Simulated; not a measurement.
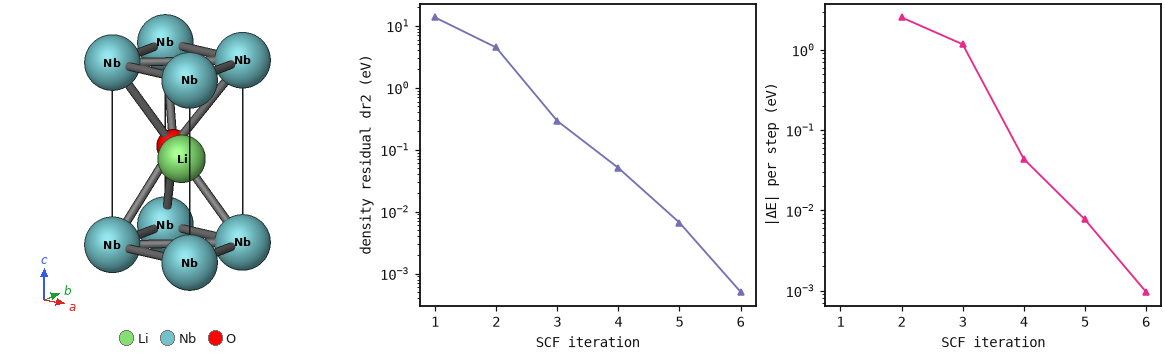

Beside the plot: the structure in its conventional cell.

The plot shows the SCF iterations of a calculation: density residual dr2, step-to-step change of the Harris–Foulkes energy.

LiNbO (3 atoms in the cell), run with an electronic-structure code.

```
crystal:
  lattice:
    - [2.9957021135, 0.0, 0.0]
    - [-1.4978510568, 2.5943541325, 0.0]
    - [0.0, 0.0, 4.2294750796]
  atoms:
    - { symbol: Li, position: [0.6666666667, 0.3333333333, 0.5] }
    - { symbol: Nb, position: [0.0, 0.0, 0.0] }
    - { symbol: O, position: [0.3333333333, 0.6666666667, 0.5] }
basis:
  ecutwfc: 420
kpoints:
  mp_grid: { grid: [27, 27, 18] }
hamiltonian:
  xc: pbe
  pseudopotentials: { kind: paw_fr }
scf:
  occupations: { method: gaussian, width: 0.1 }
  initial_density: { chi_scale: 0.0 }
output:
  forces: true
  eigenvalues: true
  stress: true
magnetization:
  noncollinear: true
  spin_orbit: true
```

Command:
```bash
dft run input.yaml --threads 1 --pin off --max-ram 2560MiB --backend cpu --events-out ev --progress --plain --runs-dir out
```

> Was self-consistency reached?

It did not finish: the time limit cut it off after 6 iterations. The residual is still falling at the last step (down to 5 × 10⁻⁴).

> What is the residual at the start and at the end?

It starts near 10 and ends near 5 × 10⁻⁴ eV.

Timing: the run behind this (3 atoms in its input) was stopped at its time limit after 2.2 min of wall time on one thread of Intel Xeon Platinum 8259CL (Skylake/Cascade Lake), with a peak memory of 1.4 GiB. The host was shared, so the time is rough. The program was a development build.
